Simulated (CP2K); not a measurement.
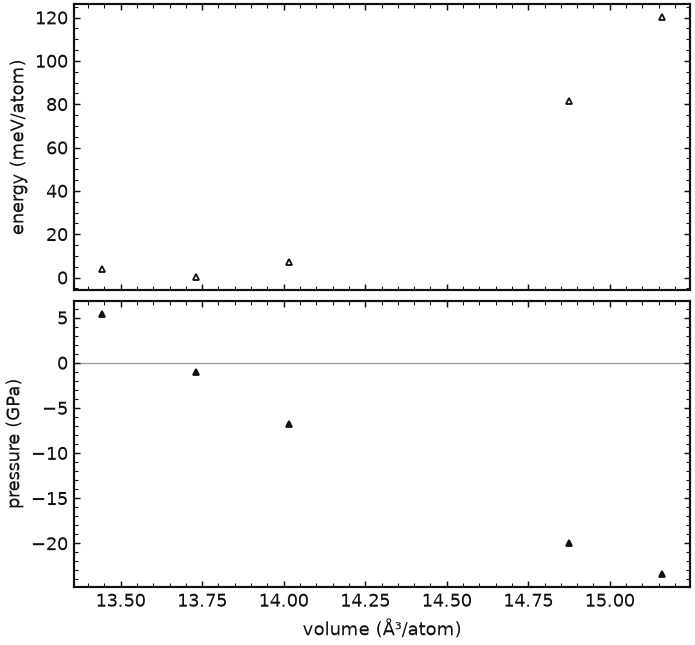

The figure shows the energy and pressure against volume for Rh, space group P6_3/mmc (No. 194).

Cell as given: a = 2.731 Å, b = 2.731 Å, c = 4.428 Å, α = 90.00°, β = 90.00°, γ = 120.00°; 2 atoms.

Method: DFT in Gaussian orbitals with a plane-wave density, no spin polarisation; energies at scaled volumes of the given cell, shape and fractions fixed, counted from the fit's minimum, third-order Birch-Murnaghan fit (CP2K 2026.2). Level: PBEsol.

k mesh 11×11×6; occupations Fermi–Dirac; smearing width 0.05 eV; potentials GTH PBE with UZH TZVP basis; density cutoff 6123 eV; program settings ngrids 4, basis sets Rh TZVP-MOLOPT-PBE-GTH-q17, cutoff ry 450 Ry, rel cutoff ry 60 Ry.

The points at volume 14.30 Å³/atom and 14.59 Å³/atom are left out of the plot. What values does the calculation give there?

| volume (Å³/atom) | energy (meV/atom) | pressure (GPa) |
| --- | --- | --- |
| 14.30 | 24 | −11.76 |
| 14.59 | 49 | −16.15 |

Limits of the calculation: shape and atomic fractions are frozen while scaling, which makes layered, chain and framework solids too stiff.

Timing: the PBEsol equation of state behind this (2 atoms in its input) took 26 min of wall time on one thread of Intel Xeon Platinum 8259CL (Skylake/Cascade Lake). The host was shared with other jobs, which can slow a run.
